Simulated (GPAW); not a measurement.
# Ga: near-edge structure at the K edge

Ga in the monoclinic space group P2₁/m, a = 2.778 Å, b = 3.282 Å, c = 4.210 Å and β = 108.6°. The nearest neighbours of the Ga atom in question are ten Ga at 2.71 to 3.28 Å. The Ga K edge was computed with LDA in GPAW, from dipole transitions into the empty bands. One of the 12 atoms of the repeated cell carries a core hole, and the excited electron sits in the lowest empty state. The lines are broadened by a Gaussian of 1.82 eV full width that widens to 3.5 eV at 25 eV.

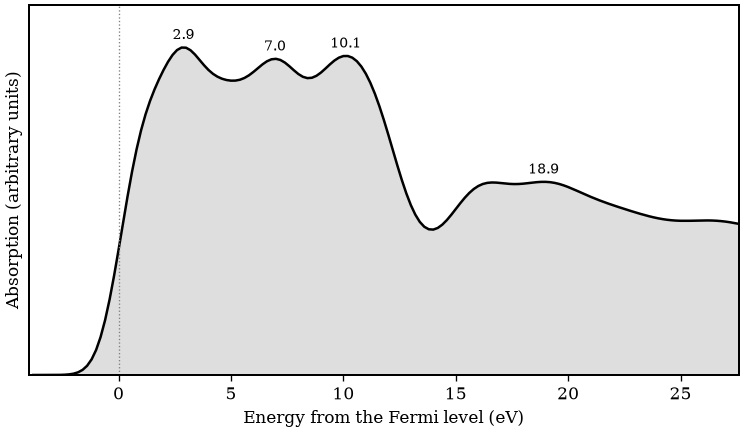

The highest maxima, equal to within 3 %, lie 2.9 and 10.1 eV above the Fermi level, with others at 7.0 eV and 18.9 eV. With holes 6.6 Å apart the shape may not be converged with the size of the cell. Ga normally takes another structure (Cmce).

The underlying crystal structure is not the ambient form of Ga, or its cell was measured under non-ambient conditions.

Run times and hardware (GPAW, LDA, Ga, cutoff 430 eV), all on 4 MPI ranks of Arm Neoverse V2, shared host:

| run | atoms | k-mesh | spectrum's k-mesh | empty bands | core hole | wall time |
| --- | --- | --- | --- | --- | --- | --- |
| SCF | 2 | 9×8×6 | – | – | – | 5.4 s |
| core-level spectrum | 12 | 3×3×3 | 4×4×4 | 133 | XCH | 2 min |
